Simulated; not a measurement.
## Geometry relaxation, with input and output: Mg12NO12F3 (part 1 of 3)

The run: geometry relaxation of Mg12NO12F3 (slab, 28 atoms in the cell). Method and program: DFT r2SCAN-D3(BJ), scalar-relativistic, plane waves, PAW, PAW set soft_1, no spin polarisation.

The structure derives from an entry of the Crystallography Open Database. The input holds or restrains some coordinates. It belongs to a series of runs on one base structure; here: end point B relaxed.

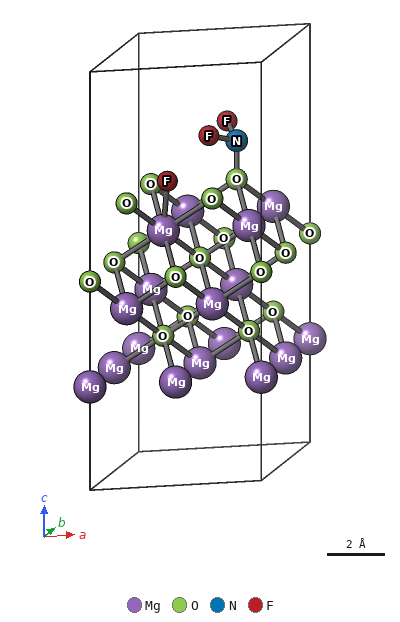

Fig. 1: The input geometry (ball-and-stick view of the cell of the calculation, with the vacuum cut short, seen slightly off an axis). An atom can appear more than once, as a periodic image.

## The input
```yaml
crystal:
  lattice:
    - [6.233853, 0.0, 0.0]
    - [3.116927, 5.398675, 0.0]
    - [0.0, 0.0, 18.3624]
  atoms:
    - { symbol: Mg, position: [0.0, 0.0, 0.05445911] }
    - { symbol: O, position: [0.33333328, 0.83333339, 0.12375724] }
    - { symbol: Mg, position: [-4.0e-08, 0.50000004, 0.05445911] }
    - { symbol: O, position: [0.33333333, 0.33333336, 0.12375724] }
    - { symbol: Mg, position: [0.50000003, 0.0, 0.05445911] }
    - { symbol: O, position: [0.83333331, 0.83333339, 0.12375724] }
    - { symbol: Mg, position: [0.49999999, 0.50000004, 0.05445911] }
    - { symbol: O, position: [0.83333336, 0.33333336, 0.12375724] }
    - { symbol: Mg, position: [0.66666665, 0.66666672, 0.19305537] }
    - { symbol: O, position: [-4.0e-08, 0.50000004, 0.2623535] }
    - { symbol: Mg, position: [0.66666669, 0.16666668, 0.19305537] }
    - { symbol: O, position: [-9.0e-08, 1.00000007, 0.2623535] }
    - { symbol: Mg, position: [0.16666662, 0.66666672, 0.19305537] }
    - { symbol: O, position: [0.49999999, 0.50000004, 0.2623535] }
    - { symbol: Mg, position: [0.16666666, 0.16666668, 0.19305537] }
    - { symbol: O, position: [0.49999994, 1.00000007, 0.2623535] }
    - { symbol: Mg, position: [0.33333333, 0.33333336, 0.33165163] }
    - { symbol: O, position: [0.66666669, 0.16666668, 0.40094977] }
    - { symbol: Mg, position: [0.33333328, 0.83333339, 0.33165163] }
    - { symbol: O, position: [0.66666665, 0.66666672, 0.40094977] }
    - { symbol: Mg, position: [0.83333336, 0.33333336, 0.33165163] }
    - { symbol: O, position: [0.16666666, 0.16666668, 0.40094977] }
    - { symbol: Mg, position: [0.83333331, 0.83333339, 0.33165163] }
    - { symbol: O, position: [0.16666662, 0.66666672, 0.40094977] }
    - { symbol: "N", position: [0.66666665, 0.66666672, 0.47719252] }
    - { symbol: F, position: [0.38888881, 1.22222231, 0.43634819] }
    - { symbol: F, position: [0.53874445, 0.92042424, 0.49927569] }
    - { symbol: F, position: [0.54082571, 0.53875011, 0.49927569] }
basis:
  ecutwfc: 500.0
kpoints:
  mp_grid: { grid: [2, 2, 1] }
hamiltonian:
  xc: r2scan
  dispersion: d3bj
  pseudopotentials: { kind: paw, paw: { folder: soft_1 } }
scf:
  occupations: { method: fermi_dirac, width: 0.02 }
  lower_state_search: "off"
relax:
  f_tol: 0.03
  max_steps: 60
  adjacent_minimum: "off"
  constraints: [{ sites: [0, 1, 2, 3, 4, 5, 6, 7] }]
```

Hardware: 4 threads of Arm Neoverse V2, 24 GiB of memory available, shared host.

Command:
```bash
dft run input.yaml --threads 4 --pin off --max-ram 10240MiB --backend cpu --events-out ev --progress --plain --runs-dir out
```

## Output
```
Warning: the engine holds no damping parameters fitted to this dispersion correction and functional, so the run takes those fitted to r2scan beside the three-body term, which d3bj leaves out (hamiltonian.dispersion, under Limitations)
Engine: dft, aarch64-unknown-linux-gnu
Pseudopotentials: kind: paw
Pseudopotential: Mg, paw, valence charge 10, recommended cutoff 500 eV (meta_gga), [file]
Pseudopotential: O, paw, valence charge 6, recommended cutoff 500 eV (meta_gga), [file]
Pseudopotential: N, paw, valence charge 5, recommended cutoff 500 eV (meta_gga), [file]
Pseudopotential: F, paw, valence charge 7, recommended cutoff 500 eV (meta_gga), [file]
Functional definition: r2SCAN
  parameter k0 = 0.174
  parameter k1 = 0.065
  parameter a1 = 4.9479
  exchange = r2scan_x(k0 = k0, k1 = k1, a1 = a1)
  correlation = r2scan_c
Crystal: 28 atoms, lattice volume = 617.978 Å³
Basis set: ecut = 500 eV, 15679 PW (Γ), exchange–correlation on 192×192×540 points (64 copies of the dense FFT grid, shifted against one another)
Bands: 137, of which v1, the nominal top of the filled ones, is band 109 counted from 1 (108 counted from 0)
Symmetry: 1 space group operations
Space group: P1 (ITA 1), of the structure as read, at distance tolerance 8.5e-5 Å
k-points: 4
Non-local potential: Mg, projectors of the file, l = 0: 3, l = 1: 2, l = 2: 1
Non-local potential: O, projectors of the file, l = 0: 2, l = 1: 2, l = 2: 1
Non-local potential: N, projectors of the file, l = 0: 2, l = 1: 2, l = 2: 1
Non-local potential: F, projectors of the file, l = 0: 2, l = 1: 2, l = 2: 1
PAW form: soft (Blöchl's): semilocal exchange-correlation on the pseudo side does not see the compensation charge
PAW frozen core: Mg, regenerated for the run's functional (the file was generated under x = pbe(κ = 0.804, μ = 0.2195149727645171), c = pbe(β = 0.06672455060314922))
PAW frozen core: O, regenerated for the run's functional (the file was generated under x = pbe(κ = 0.804, μ = 0.2195149727645171), c = pbe(β = 0.06672455060314922))
PAW frozen core: N, regenerated for the run's functional (the file was generated under x = pbe(κ = 0.804, μ = 0.2195149727645171), c = pbe(β = 0.06672455060314922))
PAW frozen core: F, regenerated for the run's functional (the file was generated under x = pbe(κ = 0.804, μ = 0.2195149727645171), c = pbe(β = 0.06672455060314922))
PAW one-centre angular grid: Mg, 302 points (default); XC on 224 Gauss nodes
PAW one-centre angular grid: O, 302 points (default); XC on 160 Gauss nodes
PAW one-centre angular grid: N, 302 points (default); XC on 160 Gauss nodes
PAW one-centre angular grid: F, 302 points (default); XC on 160 Gauss nodes
Initial density: superposition of atomic densities (neutral atoms: chi_scale 0, normalization atom)
Initial wavefunctions: pseudopotential atomic-orbital guess
Functional: x = r2scan, c = r2scan; τ floored in thin density (d = 2e-4 eV/Å³)
SCF iter   1: F=-32605.848913 eV  HF=-32788.348805 eV  |F-HF|=1.82e2  |Δ(HF+E_count)|=         —  Δρ=1.15e-1  dr2=2.07e2  dr2_τ=5.42e0  ethr=3.10e-3  ⟨swp⟩=6.8  Hψ=2366  notcnv=0  defer=56
preconditioner: auto → LDOS  [metal: Δε(μ)=0.007 eV  Ē_g=12.255 eV  σ=0.020 eV  W_gap=0.09  n_scr=120 (ndim 8)  ℏωp=14.3 eV  f_vac=0.442  D(μ)=12.41/eV (n_scr^D=64)  β→1.0]
SCF iter   2: F=23063.256479 eV  HF=-35433.802744 eV  |F-HF|=5.85e4  |Δ(HF+E_count)|=    2.65e3  Δρ=7.43e-1  dr2=5.96e4  dr2_τ=1.55e2  ethr=3.10e-3  ⟨swp⟩=37.5  Hψ=13852  notcnv=0  defer=90  recentre
SCF iter   3: F=-32703.939817 eV  HF=-32777.274539 eV  |F-HF|=7.33e1  |Δ(HF+E_count)|=    2.66e3  Δρ=8.61e-2  dr2=8.88e1  dr2_τ=9.61e-1  ethr=3.10e-3  ⟨swp⟩=19.5  Hψ=7287  notcnv=0  defer=71
SCF iter   4: F=-32750.230423 eV  HF=-32769.670535 eV  |F-HF|=1.94e1  |Δ(HF+E_count)|=    7.60e0  Δρ=6.21e-2  dr2=2.67e1  dr2_τ=5.49e-1  ethr=3.10e-3  ⟨swp⟩=4.2  Hψ=922  notcnv=0  defer=85
SCF iter   5: F=-32758.364124 eV  HF=-32765.356423 eV  |F-HF|=6.99e0  |Δ(HF+E_count)|=    4.31e0  Δρ=4.54e-2  dr2=9.48e0  dr2_τ=8.57e-1  ethr=3.10e-3  ⟨swp⟩=7.2  Hψ=1081  notcnv=0  defer=42
automatic band count: iteration 5 solves 126 bands in place of 137: the levels show a gap, and the empty bands left out lie too high to hold charge; the band table lists the bands solved (type scf.n_extra_bands for more)
SCF iter   6: F=-32758.487875 eV  HF=-32764.771245 eV  |F-HF|=6.28e0  |Δ(HF+E_count)|=   5.85e-1  Δρ=2.96e-2  dr2=7.24e0  dr2_τ=1.22e-1  ethr=3.10e-3  ⟨swp⟩=9.0  Hψ=1043  notcnv=0  defer=37
SCF iter   7: F=-32763.472792 eV  HF=-32764.906537 eV  |F-HF|=1.43e0  |Δ(HF+E_count)|=   1.35e-1  Δρ=2.19e-2  dr2=1.98e0  dr2_τ=2.87e-1  ethr=3.10e-3  ⟨swp⟩=6.2  Hψ=1512  notcnv=0  defer=45
automatic band count: iteration 7 solves 137 bands in place of 126: the levels no longer show a gap clear of their residuals, so the SCF keeps every band
SCF iter   8: F=-32763.918307 eV  HF=-32764.698884 eV  |F-HF|=7.81e-1  |Δ(HF+E_count)|=   2.08e-1  Δρ=1.19e-2  dr2=9.46e-1  dr2_τ=3.40e-2  ethr=9.10e-4  ⟨swp⟩=2.0  Hψ=817  notcnv=0  defer=86
SCF iter   9: F=-32764.336398 eV  HF=-32764.616313 eV  |F-HF|=2.80e-1  |Δ(HF+E_count)|=   8.26e-2  Δρ=6.36e-3  dr2=3.39e-1  dr2_τ=1.14e-2  ethr=4.34e-4  ⟨swp⟩=2.0  Hψ=698  notcnv=0  defer=86
SCF iter  10: F=-32764.493734 eV  HF=-32764.586392 eV  |F-HF|=9.27e-2  |Δ(HF+E_count)|=   2.99e-2  Δρ=3.86e-3  dr2=1.15e-1  dr2_τ=3.40e-3  ethr=1.55e-4  ⟨swp⟩=3.0  Hψ=802  notcnv=0  defer=80
SCF iter  11: F=-32764.532444 eV  HF=-32764.582932 eV  |F-HF|=5.05e-2  |Δ(HF+E_count)|=   3.46e-3  Δρ=2.87e-3  dr2=6.25e-2  dr2_τ=1.87e-3  ethr=5.27e-5  ⟨swp⟩=2.0  Hψ=610  notcnv=0  defer=80
SCF iter  12: F=-32764.554857 eV  HF=-32764.579486 eV  |F-HF|=2.46e-2  |Δ(HF+E_count)|=   3.45e-3  Δρ=1.12e-3  dr2=2.83e-2  dr2_τ=1.97e-4  ethr=2.87e-5  ⟨swp⟩=2.0  Hψ=692  notcnv=0  defer=80
SCF iter  13: F=-32764.569356 eV  HF=-32764.576819 eV  |F-HF|=7.46e-3  |Δ(HF+E_count)|=   2.67e-3  Δρ=1.26e-3  dr2=1.00e-2  dr2_τ=3.22e-4  ethr=1.30e-5  ⟨swp⟩=2.0  Hψ=601  notcnv=0  defer=80
SCF iter  14: F=-32764.573099 eV  HF=-32764.576951 eV  |F-HF|=3.85e-3  |Δ(HF+E_count)|=   1.31e-4  Δρ=5.71e-4  dr2=4.53e-3  dr2_τ=8.37e-5  ethr=4.59e-6  ⟨swp⟩=2.0  Hψ=663  notcnv=0  defer=80
SCF iter  15: F=-32764.576524 eV  HF=-32764.576854 eV  |F-HF|=3.29e-4  |Δ(HF+E_count)|=   9.71e-5  Δρ=3.04e-4  dr2=5.51e-4  dr2_τ=2.28e-5  ethr=2.08e-6  ⟨swp⟩=2.0  Hψ=575  notcnv=0  defer=80
SCF iter  16: F=-32764.576658 eV  HF=-32764.576858 eV  |F-HF|=2.00e-4  |Δ(HF+E_count)|=   4.73e-6  Δρ=2.49e-4  dr2=3.49e-4  dr2_τ=1.06e-5  ethr=2.53e-7  ⟨swp⟩=1.5  Hψ=632  notcnv=0  defer=80
SCF iter  17: F=-32764.576662 eV  HF=-32764.576876 eV  |F-HF|=2.14e-4  |Δ(HF+E_count)|=   1.80e-5  Δρ=1.96e-4  dr2=2.83e-4  dr2_τ=8.20e-6  ethr=1.60e-7  ⟨swp⟩=2.0  Hψ=671  notcnv=0  defer=80
SCF iter  18: F=-32764.576797 eV  HF=-32764.576856 eV  |F-HF|=5.94e-5  |Δ(HF+E_count)|=   2.04e-5  Δρ=1.11e-4  dr2=8.51e-5  dr2_τ=2.11e-6  ethr=1.30e-7  ⟨swp⟩=2.0  Hψ=723  notcnv=0  defer=80
SCF iter  19: F=-32764.576812 eV  HF=-32764.576854 eV  |F-HF|=4.16e-5  |Δ(HF+E_count)|=   2.20e-6  Δρ=8.15e-5  dr2=5.79e-5  dr2_τ=1.87e-6  ethr=3.90e-8  ⟨swp⟩=2.0  Hψ=699  notcnv=0  defer=80
SCF iter  20: F=-32764.576797 eV  HF=-32764.576855 eV  |F-HF|=5.80e-5  |Δ(HF+E_count)|=   1.26e-6  Δρ=6.15e-5  dr2=6.79e-5  dr2_τ=8.80e-7  ethr=2.66e-8  ⟨swp⟩=2.0  Hψ=656  notcnv=0  defer=80
SCF iter  21: F=-32764.576853 eV  HF=-32764.576853 eV  |F-HF|=2.35e-7  |Δ(HF+E_count)|=   1.88e-6  Δρ=2.97e-5  dr2=5.39e-6  dr2_τ=2.20e-7  ethr=1.03e-8  ⟨swp⟩=3.0  Hψ=1458  notcnv=0
[...]
  greatest PAW one-centre occupation: 1.000 electrons in one spin orbital (limit 2), on the Mg atom at site 16 (counted from 0), in its partial waves of l = 0
relax step   1: F+E_penalty+E_count = -32764.57685331 eV  Δ(F+E_penalty+E_count) = +0.000e0 eV  max|allowed force component| = 3.130e0 eV/Å  Δτ_max = 0.0000 Å  (21 SCF iters, dr2 threshold 2.25e-5 eV, accepted)
Initial density: handed on by an earlier stage of this run
Initial wavefunctions: those handed on with the density
automatic band count: iteration 1 solves 126 bands in place of 137: the levels show a gap, and the empty bands left out lie too high to hold charge; the band table lists the bands solved (type scf.n_extra_bands for more)
preconditioner: auto → LDOS  [metal: Δε(μ)=0.011 eV  Ē_g=11.674 eV  σ=0.020 eV  W_gap=0.14  n_scr=120 (ndim 8)  ℏωp=16.1 eV  f_vac=0.447  D(μ)=13.42/eV (n_scr^D=64)  β→1.0]
automatic band count: iteration 2 solves 137 bands in place of 126: the levels no longer show a gap clear of their residuals, so the SCF keeps every band
relax step   2: F+E_penalty+E_count = -32766.60956178 eV  Δ(F+E_penalty+E_count) = -2.033e0 eV  max|allowed force component| = 2.290e0 eV/Å  Δτ_max = 0.1945 Å  (13 SCF iters, dr2 threshold 1.00e-4 eV, accepted)
preconditioner: auto → LDOS  [metal: Δε(μ)=0.003 eV  Ē_g=13.335 eV  σ=0.020 eV  W_gap=0.04  n_scr=120 (ndim 8)  ℏωp=16.1 eV  f_vac=0.451  D(μ)=14.25/eV (n_scr^D=70)  β→1.0]
relax step   3: F+E_penalty+E_count = -32767.59047013 eV  Δ(F+E_penalty+E_count) = -9.809e-1 eV  max|allowed force component| = 1.206e0 eV/Å  Δτ_max = 0.1947 Å  (13 SCF iters, dr2 threshold 1.00e-4 eV, accepted)
preconditioner: auto → LDOS  [insulator: Δε(μ)=0.051 eV  Ē_g=13.459 eV  σ=0.020 eV  W_gap=0.55  n_scr=120 (ndim 8)  ℏωp=16.1 eV  f_vac=0.456  D(μ)=26.68/eV (n_scr^D=226)  ε∞_Penn≈2.4  β→1.0]
relax step   4: F+E_penalty+E_count = -32768.03102499 eV  Δ(F+E_penalty+E_count) = -4.406e-1 eV  max|allowed force component| = 3.065e-1 eV/Å  Δτ_max = 0.1937 Å  (13 SCF iters, dr2 threshold 1.00e-4 eV, accepted)
preconditioner: auto → LDOS  [insulator: Δε(μ)=0.045 eV  Ē_g=13.449 eV  σ=0.020 eV  W_gap=0.51  n_scr=120 (ndim 8)  ℏωp=16.1 eV  f_vac=0.460  D(μ)=21.70/eV (n_scr^D=176)  ε∞_Penn≈2.4  β→1.0]
relax step   5: F+E_penalty+E_count = -32768.22704829 eV  Δ(F+E_penalty+E_count) = -1.960e-1 eV  max|allowed force component| = 2.970e-1 eV/Å  Δτ_max = 0.2000 Å  (13 SCF iters, dr2 threshold 6.07e-6 eV, accepted)
preconditioner: auto → LDOS  [metal: Δε(μ)=0.030 eV  Ē_g=13.448 eV  σ=0.020 eV  W_gap=0.34  n_scr=120 (ndim 8)  ℏωp=16.1 eV  f_vac=0.465  D(μ)=22.24/eV (n_scr^D=188)  β→1.0]
relax step   6: F+E_penalty+E_count = -32768.31906141 eV  Δ(F+E_penalty+E_count) = -9.201e-2 eV  max|allowed force component| = 2.410e-1 eV/Å  Δτ_max = 0.1934 Å  (13 SCF iters, dr2 threshold 5.70e-6 eV, accepted)
preconditioner: auto → LDOS  [metal: Δε(μ)=0.026 eV  Ē_g=13.423 eV  σ=0.020 eV  W_gap=0.30  n_scr=120 (ndim 8)  ℏωp=16.1 eV  f_vac=0.465  D(μ)=21.53/eV (n_scr^D=176)  β→1.0]
relax step   7: F+E_penalty+E_count = -32768.36949521 eV  Δ(F+E_penalty+E_count) = -5.043e-2 eV  max|allowed force component| = 2.825e-1 eV/Å  Δτ_max = 0.2000 Å  (10 SCF iters, dr2 threshold 3.83e-5 eV, accepted)
preconditioner: auto → LDOS  [metal: Δε(μ)=0.028 eV  Ē_g=13.396 eV  σ=0.020 eV  W_gap=0.33  n_scr=120 (ndim 8)  ℏωp=16.1 eV  f_vac=0.465  D(μ)=20.87/eV (n_scr^D=176)  β→1.0]
  greatest PAW one-centre occupation: 1.000 electrons in one spin orbital (limit 2), on the Mg atom at site 20 (counted from 0), in its partial waves of l = 0
relax step   8: F+E_penalty+E_count = -32768.42298145 eV  Δ(F+E_penalty+E_count) = -5.349e-2 eV  max|allowed force component| = 4.386e-1 eV/Å  Δτ_max = 0.1951 Å  (10 SCF iters, dr2 threshold 5.25e-5 eV, accepted)
preconditioner: auto → LDOS  [insulator: Δε(μ)=0.082 eV  Ē_g=13.402 eV  σ=0.020 eV  W_gap=0.77  n_scr=120 (ndim 8)  ℏωp=16.1 eV  f_vac=0.464  D(μ)=14.07/eV (n_scr^D=70)  ε∞_Penn≈2.4  β→1.0]
relax step   9: F+E_penalty+E_count = -32768.51822017 eV  Δ(F+E_penalty+E_count) = -9.524e-2 eV  max|allowed force component| = 9.032e-1 eV/Å  Δτ_max = 0.1949 Å  (9 SCF iters, dr2 threshold 1.00e-4 eV, accepted)
preconditioner: auto → LDOS  [insulator: Δε(μ)=0.091 eV  Ē_g=13.456 eV  σ=0.020 eV  W_gap=0.81  n_scr=120 (ndim 8)  ℏωp=16.1 eV  f_vac=0.464  D(μ)=13.29/eV (n_scr^D=64)  ε∞_Penn≈2.4  β→1.0]
relax step  10: F+E_penalty+E_count = -32768.80048881 eV  Δ(F+E_penalty+E_count) = -2.823e-1 eV  max|allowed force component| = 9.738e-1 eV/Å  Δτ_max = 0.1934 Å  (13 SCF iters, dr2 threshold 1.00e-4 eV, accepted)
preconditioner: auto → LDOS  [insulator: Δε(μ)=0.068 eV  Ē_g=13.545 eV  σ=0.020 eV  W_gap=0.69  n_scr=120 (ndim 8)  ℏωp=16.1 eV  f_vac=0.464  D(μ)=18.81/eV (n_scr^D=126)  ε∞_Penn≈2.4  β→1.0]
```

Timing: the r2SCAN-D3(BJ) relaxation behind this (28 atoms in its input) took 11 min (wall time) on 4 threads of Arm Neoverse V2. The machine was shared with other jobs. The program was a development build.
